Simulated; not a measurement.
**Phonon-limited resistivity of NiTe2 (P-3m1)**

Wanted: the electron–phonon coupling λ, α²F(ω) and the phonon-limited resistivity of NiTe2 (P-3m1), on meshes from cheap to dear.

Main program and level: unnamed code; DFT PBEsol, scalar-relativistic, plane waves, PAW; PAW set soft_1.

**What experiment says.**

For NiTe2 (single crystal grown from Te solution), “Topological Type-II Dirac Fermions Approaching the Fermi Level in a Transition Metal Dichalcogenide NiTe2” (2018, arxiv:1808.07610) gives, by low-temperature heat capacity: Sommerfeld coefficient γ (electronic specific heat coefficient) 5.71 mJ/(mol K²).

This is a report of a sequence of runs, with most program output left out.

**1. The structure**

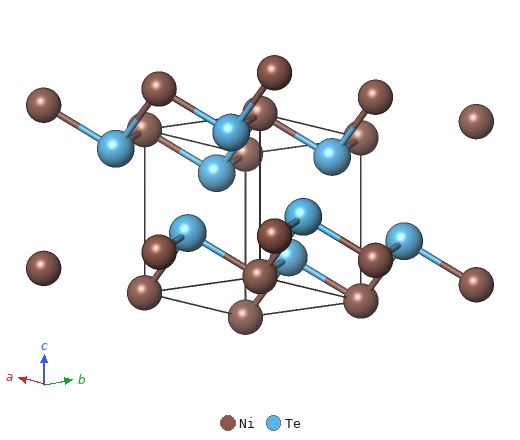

The cell as given, from a free direction (nickel brown, tellurium blue). 2×2×1 cells are drawn. Bonds to atoms that aren't drawn are left out. Some periodic images of atoms are drawn too.

**2. Relaxing cell and atoms**

The structure is brought to rest under this functional.

input.yaml reads:

```yaml
crystal:
  lattice:
    - [3.861, 0.0, 0.0]
    - [-1.9305, 3.343724084, 0.0]
    - [0.0, 0.0, 5.297]
  atoms:
    - { symbol: Ni, position: [0.0, 0.0, 0.0] }
    - { symbol: Te, position: [0.3333333333, 0.6666666667, 0.25] }
    - { symbol: Te, position: [0.6666666667, 0.3333333333, 0.75] }
kpoints:
  mp_grid: { grid: [9, 9, 6] }
hamiltonian:
  xc: pbesol
  pseudopotentials: { kind: paw, paw: { folder: soft_1 }, xc_functional: pbe }
scf:
  occupations: { method: gaussian, width: 0.1 }
output:
  forces: true
  stress: true
  eigenvalues: true
relax:
  adjacent_minimum: "off"
  f_tol: 0.005
  max_steps: 80
  cell: { stress_tol: 0.05 }
```

The run is started by

```
> dft run input.yaml --threads 16 --pin off --max-ram 92160MiB --backend cuda --events-out ev --progress --plain --runs-dir out --max-vram 78GiB
```

Elapsed: 4.4 s, on 1 × NVIDIA GB200 with 16 threads of Arm Neoverse V2, shared host; peak memory 1.2 GiB.

This run has no spin polarisation, although Ni can carry a moment.

Step by step:

```
step  energy less that of the first step (eV)  largest force component (eV/Å)  pressure (GPa)  volume (Å³)
   1                                   0.0000                          0.2693           -3.23        68.38
   2                                  -0.0096                          0.0380            3.02        62.80
   3                                  -0.0292                          0.1411           -0.06        66.01
   4                                  -0.0323                          0.0355            0.02        65.51
   5                                  -0.0325                          0.0028           -0.03        65.43
  6*                                  -0.0316                          0.0026           -0.03        65.43
```

Relaxation steps marked * repeat the geometry before them on a plane-wave basis chosen anew for their cell, so energy and pressure can jump there.

The run keeps the 12 symmetry operations that it works with, so distortions that break them were not tested.

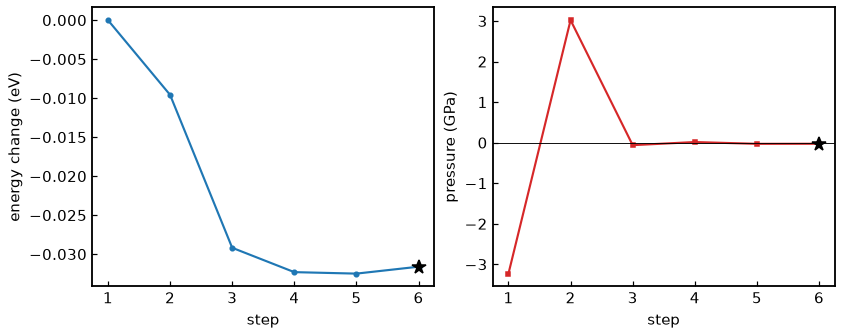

Energy and pressure along the relaxation. Stars mark steps on a basis chosen anew.

```
conventional cell, symmetrised  before  after  change
                         a (Å)   3.861  3.837  -0.6 %
                         b (Å)   3.861  3.837  -0.6 %
                         c (Å)   5.297  5.132  -3.1 %
              volume (Å³/atom)   22.79  21.81  -4.3 %
```

Final coordinates:

```cif
data_structure
_symmetry_space_group_name_H-M 'P 1'
_symmetry_Int_Tables_number 1
_cell_length_a 3.8368
_cell_length_b 3.8368
_cell_length_c 5.1321
_cell_angle_alpha 90.000
_cell_angle_beta 90.000
_cell_angle_gamma 120.000
_cell_volume 65.43
loop_
_atom_site_label
_atom_site_type_symbol
_atom_site_fract_x
_atom_site_fract_y
_atom_site_fract_z
_atom_site_occupancy
Ni1 Ni 0.00000 0.00000 0.00000 1
Te2 Te 0.33333 0.66667 0.25151 1
Te3 Te 0.66667 0.33333 0.74849 1
```

Numbers from this step:

* pressure: -0.02687 GPa
* volume per atom: 21.81 Å³/atom
* metallic on mesh: yes
* gap on the k-mesh: 0 eV

The largest force is now 0.0026 eV/Å and the largest stress component 0.043 GPa.

**3. Tight relaxation**

Phonons are second derivatives about the minimum, so the remaining forces must be small: the thresholds are tightened.

input.yaml, the sections that differ from step 2:

```yaml
crystal:
  lattice:
    - [3.8367918995, 0.0, 0.0]
    - [-1.9183959497, 3.322759254, 0.0]
    - [0.0, 0.0, 5.1320537128]
  atoms:
    - { symbol: Ni, position: [0.0, 0.0, 0.0] }
    - { symbol: Te, position: [0.3333333333, 0.6666666667, 0.2515128741] }
    - { symbol: Te, position: [0.6666666667, 0.3333333333, 0.7484871259] }
scf:
  occupations: { method: methfessel_paxton, width: 0.2 }
relax:
  adjacent_minimum: "off"
  f_tol: 0.001
  max_steps: 60
  cell: { stress_tol: 0.01 }
# kpoints, hamiltonian, output: as in step 2
```

Run time: 4.2 s. Hardware: 1 × NVIDIA GB200 with 16 threads; peak memory 1.1 GiB; 11 s of CPU time.

Little changed from the start: no atom moved by 0.005 Å and no cell edge by 0.1 %.

Numbers from this step:

| Item | Value |
| --- | --- |
| pressure | 3.47e-4 GPa |

The largest force is now 4.5e-5 eV/Å and the largest stress component 0.0015 GPa, small enough for phonons.

**4. Resistivity: q 3×3×2, k 6×6×4, scattering 12×12×8**

Phonons, couplings and the Boltzmann equation in one run.

input.yaml reads:

```yaml
crystal:
  lattice:
    - [3.8358835248, 0.0, 0.0]
    - [-1.9179417624, 3.3219725785, 0.0]
    - [0.0, 0.0, 5.133806497]
  atoms:
    - { symbol: Ni, position: [0.0, 0.0, 0.0] }
    - { symbol: Te, position: [0.3333333333, 0.6666666667, 0.2514370048] }
    - { symbol: Te, position: [0.6666666667, 0.3333333333, 0.7485629952] }
kpoints:
  mp_grid: { grid: [6, 6, 4] }
hamiltonian:
  xc: pbesol
  pseudopotentials: { kind: paw, paw: { folder: soft_1 }, xc_functional: pbe }
scf:
  occupations: { method: methfessel_paxton, width: 0.2 }
output:
  eigenvalues: true
phonons:
  method: dfpt
  qmesh: [3, 3, 2]
  temperatures: { t_max: 1000, t_step: 50 }
  qpath:
    path:
      - [[0.0, 0.0, 0.0], [0.5, 0.0, 0.0], [0.33333333, 0.33333333, 0.0], [0.0, 0.0, 0.0], [0.0, 0.0, 0.5], [0.5, 0.0, 0.5], [0.33333333, 0.33333333, 0.5], [0.0, 0.0, 0.5]]
      - [[0.5, 0.0, 0.5], [0.5, 0.0, 0.0]]
    npoints: 6
  electrical_resistivity:
    mesh: [12, 12, 8]
    temperatures: [20.0, 50.0, 80.0, 100.0, 150.0, 200.0, 273.0, 300.0, 400.0, 500.0, 600.0, 800.0]
  superconductivity: { mesh: [12, 12, 8] }
```

Run time: 30 s. Hardware: 1 × NVIDIA GB200 with 16 threads; peak memory 3.4 GiB; 4.1 min of CPU time.

This step gave:

```
zero-point energy                                                              : 0.07602 eV/cell
share of imaginary modes in the plain interpolation between solved wavevectors : 0
highest frequency, solved or plainly interpolated                              : 227.3 cm⁻¹
Debye temperature (second moment)                                              : 277 K
resistivity at 300 K                                                           : 17.8 μΩ cm, mean of the axes
coupling constant λ                                                            : 0.4485
density of states at the Fermi level                                           : 0.8081 states/eV a spin and cell
log mean phonon energy ħω_log                                                  : 11.35 meV
transport coupling constant λ_tr                                               : 0.4645, 0.4645, 0.4635 (xx, yy, zz)
Drude plasma energy                                                            : 5.403, 5.403, 5.505 eV (xx, yy, zz)
resistivity times mean free path                                               : 12.63, 12.63, 11.4 × 10⁻¹⁶ Ω m² (xx, yy, zz)
second-moment phonon energy ħω₂                                                : 13.83 meV
```

The Eliashberg function α²F has structure finer than the step of the table below, so its rows give means over 1 meV, whole bins alone (the curve runs from 0.11 to 28.0 meV). Peaks (meV: height): α²F 11.1: 0.506, 12.0: 0.488, 14.6: 0.347, 17.0: 0.284, 24.7: 0.438, 27.6: 0.471; α²F tr 11.1: 0.524, 12.0: 0.531, 14.6: 0.354, 17.0: 0.303, 24.7: 0.486, 27.6: 0.509.

The Eliashberg function α²F by phonon energy; means over each step:

```
phonon energy (meV)      α²F   α²F tr
                  1   1.9e-4   1.3e-4
                  2  0.00259  0.00179
                  3  0.00706  0.00592
                  4   0.0142   0.0135
                  5   0.0274   0.0281
                  6   0.0450   0.0461
                  7   0.0796   0.0845
                  8    0.115    0.118
                  9    0.143    0.144
                 10    0.175    0.184
                 11    0.371    0.365
                 12    0.388    0.416
                 13    0.180    0.197
                 14    0.146    0.148
                 15    0.199    0.197
                 16   0.0451   0.0403
                 17    0.165    0.179
                 18   0.0677   0.0686
                 19   0.0181   0.0156
                 20  0.00272  0.00183
                 21        0        0
                 22        0        0
                 23        0        0
                 24   0.0159   0.0193
                 25    0.209    0.237
                 26  0.00895   0.0106
                 27    0.268    0.302
```

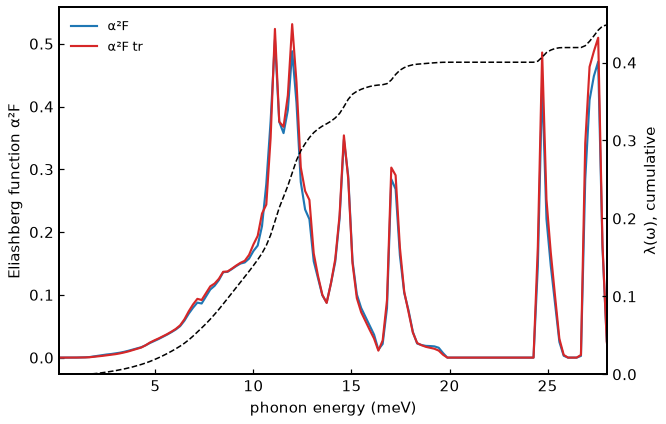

Eliashberg function α²F against phonon energy. The dashed line is the running λ.

The run reports squared frequencies that differ by up to 26 % between the solve mesh and the fine mesh. By its own test the run is not converged in the mesh. λ = 0.449 and 17.8 μΩ cm at 300 K. The run's own test puts 32 % between its two finest meshes on the component of the resistivity at 300 K that moves most, so it is not converged. By the run's own test λ moves by 18 % between its two finest scattering meshes.

**5. Resistivity: q 3×3×2, k 9×9×6, scattering 12×12×8**

The next rung changes the k mesh of the density and its response.

Edit input.yaml of step 4 so:

```diff
@@ -10,3 +10,3 @@
 kpoints:
-  mp_grid: { grid: [6, 6, 4] }
+  mp_grid: { grid: [9, 9, 6] }
 hamiltonian:
```

Elapsed: 33 s, on 1 × NVIDIA GB200 with 16 threads; peak memory 3.4 GiB.

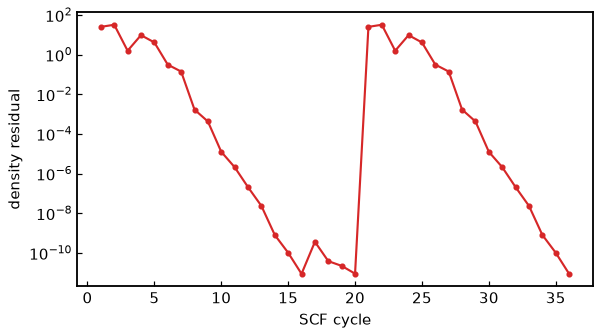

Residual by cycle in this run.

After 36 cycles the residual stands at 8.7e-12, still falling.

The program's message: “superconductivity: no transition temperature is told on phonons.superconductivity.mesh under μ* = 0.13 (the search for the transition did not converge, at 0.626 K: the leading eigenvalue does not sett …”

**6. Electron–phonon run: q 3×3×3, k 12×12×6, scattering 18×18×12**

The next rung changes the q mesh, which sets the reach of the force constants and couplings; the k mesh of the density and its response; the scattering mesh, which samples the Fermi surface.

Edit input.yaml of step 5 so:

```diff
@@ -10,3 +10,3 @@
 kpoints:
-  mp_grid: { grid: [9, 9, 6] }
+  mp_grid: { grid: [12, 12, 6] }
 hamiltonian:
@@ -20,3 +20,3 @@
   method: dfpt
-  qmesh: [3, 3, 2]
+  qmesh: [3, 3, 3]
   temperatures: { t_max: 1000, t_step: 50 }
@@ -28,4 +28,4 @@
   electrical_resistivity:
-    mesh: [12, 12, 8]
+    mesh: [18, 18, 12]
     temperatures: [20.0, 50.0, 80.0, 100.0, 150.0, 200.0, 273.0, 300.0, 400.0, 500.0, 600.0, 800.0]
-  superconductivity: { mesh: [12, 12, 8] }
+  superconductivity: { mesh: [18, 18, 12] }
```

Wall time 68 s (1 × NVIDIA GB200 with 16 threads); peak memory 4.4 GiB.

Numbers from this step:

```yaml
zero_point_energy: 0.07556 eV/cell
highest_frequency_solved_or_plainly_interpolated: 226.0 cm⁻¹
debye_temperature_second_moment: 275 K
resistivity_at_300_k: 17.87 μΩ cm, mean of the axes
coupling_constant_lambda: 0.4554
density_of_states_at_the_fermi_level: 0.8116 states/eV a spin and cell
transport_coupling_constant_lambda_tr: 0.4743, 0.4743, 0.4562 (xx, yy, zz)
drude_plasma_energy: 5.52, 5.52, 5.306 eV (xx, yy, zz)
resistivity_times_mean_free_path: 12.13, 12.13, 11.95 × 10⁻¹⁶ Ω m² (xx, yy, zz)
second_moment_phonon_energy_omega: 13.82 meV
```

By its own test the run is not converged in the mesh. λ = 0.455 and 17.9 μΩ cm at 300 K, against 0.449 and 17.8 in the run with q 3×3×2, k 6×6×4, scattering 12×12×8 (+1.5 % and +0.4 %).

**7. Electron–phonon run: q 3×3×3, k 15×15×9, scattering 24×24×16**

The next rung changes the k mesh of the density and its response; the scattering mesh, which samples the Fermi surface.

Edit input.yaml of step 6 so:

```diff
@@ -10,3 +10,3 @@
 kpoints:
-  mp_grid: { grid: [12, 12, 6] }
+  mp_grid: { grid: [15, 15, 9] }
 hamiltonian:
@@ -28,4 +28,4 @@
   electrical_resistivity:
-    mesh: [18, 18, 12]
+    mesh: [24, 24, 16]
     temperatures: [20.0, 50.0, 80.0, 100.0, 150.0, 200.0, 273.0, 300.0, 400.0, 500.0, 600.0, 800.0]
-  superconductivity: { mesh: [18, 18, 12] }
+  superconductivity: { mesh: [24, 24, 16] }
```

Elapsed: 2.3 min, on 1 × NVIDIA GB200 with 16 threads; peak memory 7.8 GiB; 24 min of CPU time.

This step gave:

| Quantity | Value |
| --- | --- |
| zero-point energy | 0.07572 eV/cell |
| highest frequency, solved or plainly interpolated | 227.0 cm⁻¹ |
| Debye temperature (second moment) | 276 K |
| resistivity at 300 K | 17.97 μΩ cm, mean of the axes |
| coupling constant λ | 0.4665 |
| density of states at the Fermi level | 0.8306 states/eV a spin and cell |
| log mean phonon energy ħω_log | 11.33 meV |
| transport coupling constant λ_tr | 0.4903, 0.4903, 0.4641 (xx, yy, zz) |
| Drude plasma energy | 5.526, 5.526, 5.316 eV (xx, yy, zz) |
| resistivity times mean free path | 12.08, 12.08, 11.9 × 10⁻¹⁶ Ω m² (xx, yy, zz) |
| second-moment phonon energy ħω₂ | 13.81 meV |

Solved on the 3×3×3 mesh alone; all other wavevectors are interpolated. The phonon branches at the labelled points (cm⁻¹):

```
    point  branch 1  branch 2  branch 3  branch 4  branch 5  branch 6  branch 7  branch 8  branch 9
        Γ         0         0         0        86        86       146       209       225       225
        M        86        89        92        99       124       141       198       217       222
        K        85        85        96       108       108       138       199       222       222
        Γ         0         0         0        86        86       146       209       225       225
        A        36        36        62       103       103       140       207       220       220
        L        67        68        81        97       131       145       199       222       225
        H        88       100       100       126       126       131       200       217       217
        A        36        36        62       103       103       140       207       220       220
jump to L        67        68        81        97       131       145       199       222       225
        M        86        89        92        99       124       141       198       217       222
```

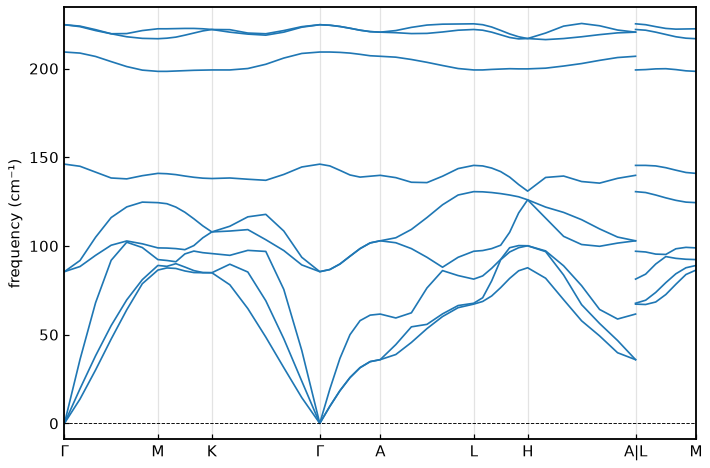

Phonon branches along the path.

By its own test the run is not converged in the mesh. λ = 0.467 and 18.0 μΩ cm at 300 K, against 0.455 and 17.9 in the run with q 3×3×3, k 12×12×6, scattering 18×18×12 (+2.4 % and +0.6 %).

(Part 1 of 2 ends here.)

[Logs are printed without paths, hosts, clocks, repeated set-up lines and the standing remarks that a program may print on its own settings, such as how far it seeks lower states.]

[Hosts, paths, dates, database ids (printed as entryN), source tags and the programs' standing remarks are cut or masked in the printed files.]
